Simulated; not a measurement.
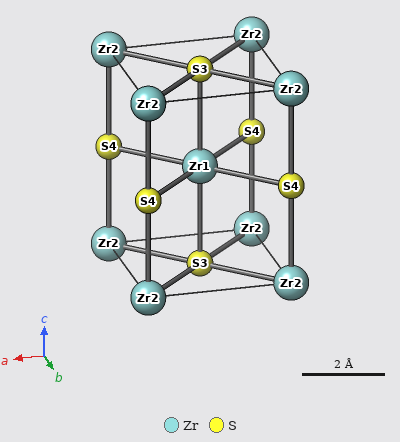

Fig. 1: The input geometry of the first run (ball-and-stick view of the cell of the calculation, seen at an oblique angle; atoms are numbered from 1 in the order of the input). An atom can appear more than once, as a periodic image.

# What a change does: single-point calculation on ZrS

System: ZrS (4 atoms in the cell).
Method of the first run: DFT LDA, scalar-relativistic, plane waves, PAW, PAW set soft_1, no spin polarisation.

The structure derives from an entry of the Crystallography Open Database. Text and figures count atoms from 1; the logs count them from 0 in places.

Input, the first run:
```yaml
crystal:
  lattice:
    - [0.0, -2.5671447269, -2.5671447269]
    - [0.0, 2.5671447269, -2.5671447269]
    - [5.1342894538, 0.0, 0.0]
  atoms:
    - { symbol: Zr, position: [0.5, 0.5, 0.5] }
    - { symbol: Zr, position: [0.0, 0.0, 0.0] }
    - { symbol: S, position: [0.5, 0.5, 0.0] }
    - { symbol: S, position: [0.0, 0.0, 0.5] }
basis:
  ecutwfc: 420
kpoints:
  mp_grid: { grid: [12, 12, 10] }
hamiltonian:
  xc: lda
  pseudopotentials: { kind: paw, paw: { folder: soft_1 } }
scf:
  occupations: { method: gaussian, width: 0.15 }
output:
  forces: true
  stress: true
  eigenvalues: true
```

Launched with:
```bash
dft run input.yaml --threads 2 --pin off --max-ram 4096MiB --backend cpu --events-out ev --progress --plain --runs-dir out
```

Hardware: 2 threads of Arm Neoverse N1, 98 GiB of memory available, shared host.

Output, shortened to warnings, some set-up lines, iterations and results (the first run):
```
Warning: [file] the record states the generating functional pbe (its physics header spells it `PBE`), which answers neither for hamiltonian.xc's functional nor for the lda family's — results may be inconsistent (PPs are generated against a specific XC)
Warning: [file] the record states the generating functional pbe (its physics header spells it `PBE`), which answers neither for hamiltonian.xc's functional nor for the lda family's — results may be inconsistent (PPs are generated against a specific XC)
Basis set: ecut = 420 eV, 1297 PW (Γ)
Symmetry: 32 space group operations
k-points: 168 of 1440
Initial density: superposition of atomic densities (chi_scale 0.1, normalization cell, long waves kept (reshape's long-wave potential 0.00 eV rms))
[...]
SCF iter   1: F=—  HF=-9900.613691 eV  |F-HF|=—  |Δ(HF+E_count)|=         —  Δρ=2.68e-2  dr2=6.04e-1  ethr=3.10e-3  ⟨swp⟩=6.0  Hψ=39914  notcnv=0
SCF iter   2: F=—  HF=-9900.486289 eV  |F-HF|=—  |Δ(HF+E_count)|=   1.27e-1  Δρ=1.43e-2  dr2=1.76e-1  ethr=1.68e-3  ⟨swp⟩=1.5  Hψ=5905  notcnv=0  defer=136
SCF iter   3: F=—  HF=-9900.430069 eV  |F-HF|=—  |Δ(HF+E_count)|=   5.62e-2  Δρ=1.52e-3  dr2=1.71e-3  ethr=4.88e-4  ⟨swp⟩=2.1  Hψ=6757  notcnv=0  defer=136
SCF iter   4: F=—  HF=-9900.429934 eV  |F-HF|=—  |Δ(HF+E_count)|=   1.36e-4  Δρ=3.66e-4  dr2=7.25e-5  ethr=4.74e-6  ⟨swp⟩=2.0  Hψ=7262  notcnv=0  defer=148
SCF iter   5: F=—  HF=-9900.429924 eV  |F-HF|=—  |Δ(HF+E_count)|=   1.02e-5  Δρ=5.26e-5  dr2=1.58e-6  ethr=2.02e-7  ⟨swp⟩=2.5  Hψ=6464  notcnv=0  defer=256
SCF iter   6: F=-9900.429924 eV  HF=-9900.429924 eV  |F-HF|=1.73e-9  |Δ(HF+E_count)|=   1.03e-7  Δρ=1.14e-5  dr2=3.20e-8  ethr=2.78e-10  ⟨swp⟩=10.8  Hψ=22357  notcnv=0
SCF 1 converged in 6 iterations: F = -9900.429924 eV  dr2 = 3.20e-8
SCF converged after 6 iterations
Free energy (F): -9900.429924 eV
Harris-Foulkes:  -9900.429924 eV  (|F-HF|=1.73e-9)
Internal energy: -9900.401483 eV  (E = F + TS)
E sigma→0 (E₀):  -9900.415703 eV
Entropy (-TS):   -0.028441 eV (-7.110 meV/atom)
Fermi energy:    15.413582 eV
--- Per-component energies (eV) ---
  E_band       = -114.545950
  E_kinetic    = 861.221890
  E_local      = -1298.727966  (includes V_loc(G=0)·N_el)
  E_nonlocal   = 228.233991
  E_hartree    = 425.662413
  E_xc         = -490.954652
  E_vxc        = -540.586206  (∫ρ·V_xc dr)
  E_paw        = -6872.212113  (= ΣΔE_a)
  E_vpaw       = -216.010368  (= ΣTr[D̂ρ^β])
  E_aug_tail   = -0.000047  (compensation charges beyond the density's cutoff)
  E_ewald      = -2754.672194
  E_core_change = 1.047196  (= ΣΔE_core)
  E_smearing   = -0.028441  (= −TS)
  E_closure    = -0.000000  (closes the sum)
  Σ components = -9900.429924   (vs F -9900.429924, Δ=0.00e0)
--- Forces (eV/Å), atoms counted from 1 ---
  atom   1  Zr     0.00000000     0.00000000    -0.00000000
  atom   2  Zr     0.00000000    -0.00000000    -0.00000000
  atom   3  S      0.00000000     0.00000000     0.00000000
  atom   4  S      0.00000000    -0.00000000     0.00000000
  max |Σ_I F_I| component: 1.95e-30 eV/Å
--- Stress (GPa, compression-positive) ---
       -0.195410      -0.000000       0.000000
       -0.000000       0.059117      -0.000000
        0.000000      -0.000000       0.059117
  P = ⅓ Tr σ = -0.0257 GPa (-0.257 kbar)
```

For the second run the input was changed thus:
```diff
-    - { symbol: Zr, position: [0.5, 0.5, 0.5] }
-    - { symbol: Zr, position: [0.0, 0.0, 0.0] }
-    - { symbol: S, position: [0.5, 0.5, 0.0] }
-    - { symbol: S, position: [0.0, 0.0, 0.5] }
+    - { symbol: Zr, position: [0.4688369732, 0.5311630268, 0.5] }
+    - { symbol: Zr, position: [0.0311630268, -0.0311630268, 0.0] }
+    - { symbol: S, position: [0.526056501, 0.473943499, 0.0] }
+    - { symbol: S, position: [-0.026056501, 0.026056501, 0.5] }
```

Predict how the results change.

With the same functional and potentials, the second run lies 7.1 meV per atom lower. The largest force goes from 0.000 to 0.080 eV/Å. The SCF takes 7 iterations against 6. The irreducible k-points go from 168 to 258. On the same kind of shared host the second run took about 1.8 times as long.

Output, shortened to warnings, some set-up lines, iterations and results (the second run):
```
Warning: [file] the record states the generating functional pbe (its physics header spells it `PBE`), which answers neither for hamiltonian.xc's functional nor for the lda family's — results may be inconsistent (PPs are generated against a specific XC)
Warning: [file] the record states the generating functional pbe (its physics header spells it `PBE`), which answers neither for hamiltonian.xc's functional nor for the lda family's — results may be inconsistent (PPs are generated against a specific XC)
Basis set: ecut = 420 eV, 1297 PW (Γ)
Symmetry: 8 space group operations
k-points: 258 of 1440
Initial density: superposition of atomic densities (chi_scale 0.1, normalization cell, long waves kept (reshape's long-wave potential 0.00 eV rms))
[...]
SCF iter   1: F=—  HF=-9900.704946 eV  |F-HF|=—  |Δ(HF+E_count)|=         —  Δρ=2.93e-2  dr2=8.08e-1  ethr=3.10e-3  ⟨swp⟩=6.1  Hψ=62151  notcnv=0
SCF iter   2: F=—  HF=-9900.538304 eV  |F-HF|=—  |Δ(HF+E_count)|=   1.67e-1  Δρ=1.58e-2  dr2=2.52e-1  ethr=2.24e-3  ⟨swp⟩=1.8  Hψ=9418  notcnv=0  defer=336
SCF iter   3: F=—  HF=-9900.458849 eV  |F-HF|=—  |Δ(HF+E_count)|=   7.95e-2  Δρ=1.95e-3  dr2=3.28e-3  ethr=7.00e-4  ⟨swp⟩=2.0  Hψ=10015  notcnv=0  defer=336
SCF iter   4: F=—  HF=-9900.458189 eV  |F-HF|=—  |Δ(HF+E_count)|=   6.61e-4  Δρ=4.08e-4  dr2=1.10e-4  ethr=9.12e-6  ⟨swp⟩=2.5  Hψ=12001  notcnv=0  defer=404
SCF iter   5: F=—  HF=-9900.458174 eV  |F-HF|=—  |Δ(HF+E_count)|=   1.46e-5  Δρ=6.13e-5  dr2=2.26e-6  ethr=3.05e-7  ⟨swp⟩=2.2  Hψ=9294  notcnv=0  defer=404
SCF iter   6: F=—  HF=-9900.458174 eV  |F-HF|=—  |Δ(HF+E_count)|=   2.66e-7  Δρ=1.13e-5  dr2=4.96e-8  ethr=2.78e-10  ⟨swp⟩=11.9  Hψ=36289  notcnv=0
SCF iter   7: F=-9900.458174 eV  HF=-9900.458174 eV  |F-HF|=3.27e-10  |Δ(HF+E_count)|=   4.70e-9  Δρ=1.48e-6  dr2=1.35e-9  ethr=1.38e-10  ⟨swp⟩=2.3  Hψ=21404  notcnv=0
SCF 1 converged in 7 iterations: F = -9900.458174 eV  dr2 = 1.35e-9
SCF converged after 7 iterations
Free energy (F): -9900.458174 eV
Harris-Foulkes:  -9900.458174 eV  (|F-HF|=3.27e-10)
Internal energy: -9900.428569 eV  (E = F + TS)
E sigma→0 (E₀):  -9900.443371 eV
Entropy (-TS):   -0.029605 eV (-7.401 meV/atom)
Fermi energy:    15.316669 eV
--- Per-component energies (eV) ---
  E_band       = -114.278811
  E_kinetic    = 860.967788
  E_local      = -1297.916916  (includes V_loc(G=0)·N_el)
  E_nonlocal   = 228.280766
  E_hartree    = 425.438771
  E_xc         = -490.890652
  E_vxc        = -540.498952  (∫ρ·V_xc dr)
  E_paw        = -6872.198430  (= ΣΔE_a)
  E_vpaw       = -215.989715  (= ΣTr[D̂ρ^β])
  E_aug_tail   = -0.000048  (compensation charges beyond the density's cutoff)
  E_ewald      = -2755.157043
  E_core_change = 1.047196  (= ΣΔE_core)
  E_smearing   = -0.029605  (= −TS)
  E_closure    = -0.000000  (closes the sum)
  Σ components = -9900.458174   (vs F -9900.458174, Δ=0.00e0)
--- Forces (eV/Å), atoms counted from 1 ---
  atom   1  Zr     0.00000000     0.08013352     0.00000000
  atom   2  Zr     0.00000000    -0.08013352     0.00000000
  atom   3  S      0.00000000    -0.06868892     0.00000000
  atom   4  S      0.00000000     0.06868892     0.00000000
  max |Σ_I F_I| component: 0.00e0 eV/Å
--- Stress (GPa, compression-positive) ---
       -3.112203       0.000000       0.000000
        0.000000       3.264006       0.000000
        0.000000       0.000000       0.093582
  P = ⅓ Tr σ = 0.0818 GPa (0.818 kbar)
```

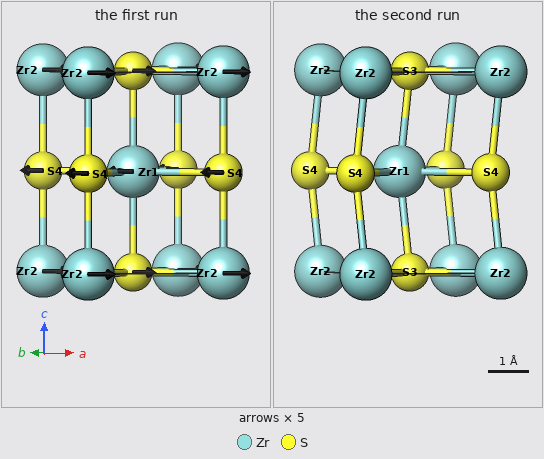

Fig. 2: The two input geometries at one scale (ball-and-stick view of the cell of the calculation, seen at an oblique angle). The black arrows on the first give the shifts of the atoms relative to the cell, with their mean removed, magnified 5 times. The largest moves, 0.16 Å, are those of Zr1 and Zr2. Largest moves by element: Zr 0.16 Å, S 0.13 Å. (The mean shift of all atoms is removed.) The cell doesn't change. Among the contacts that change: Zr1–S4 2.567 → 2.541 Å, Zr1–S3 2.567 → 2.584 Å.

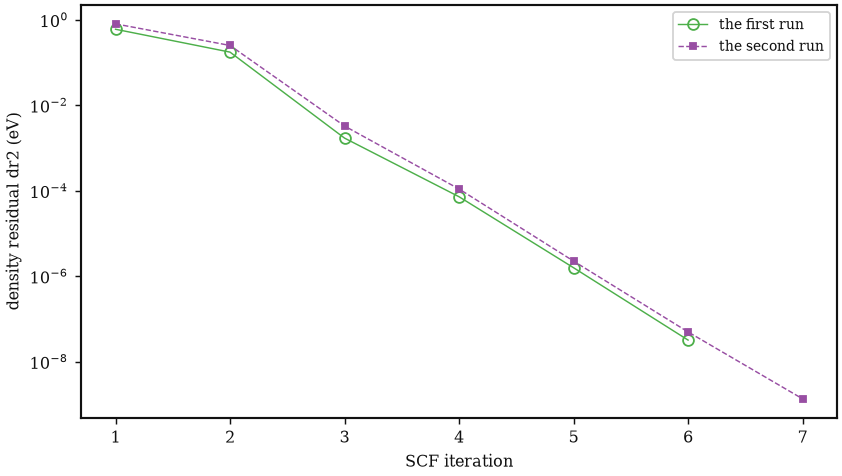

Fig. 3: Convergence of the two runs: density residual dr2 against the SCF iteration. The first run takes 6 iterations in all, and the second run takes 7.

The two runs side by side:

| quantity | the first run | the second run |
| --- | --- | --- |
| outcome | converged | converged |
| free energy per atom (eV) | −2475.1075 | −2475.1145 |
| energy per atom, smearing taken to zero (eV) | −2475.1039 | −2475.1108 |
| gap on the mesh (eV) | 0.00 | 0.00 |
| pressure (GPa) | −0.03 | 0.08 |
| largest force (eV/Å) | 0.000 | 0.080 |
| SCF iterations | 6 | 7 |
| irreducible k-points | 168 | 258 |
| plane waves at Γ | 1297 | 1297 |
| wall time (shared host) | 16 s | 29 s |

For both runs: Warnings: the PAW datasets were made with another functional.
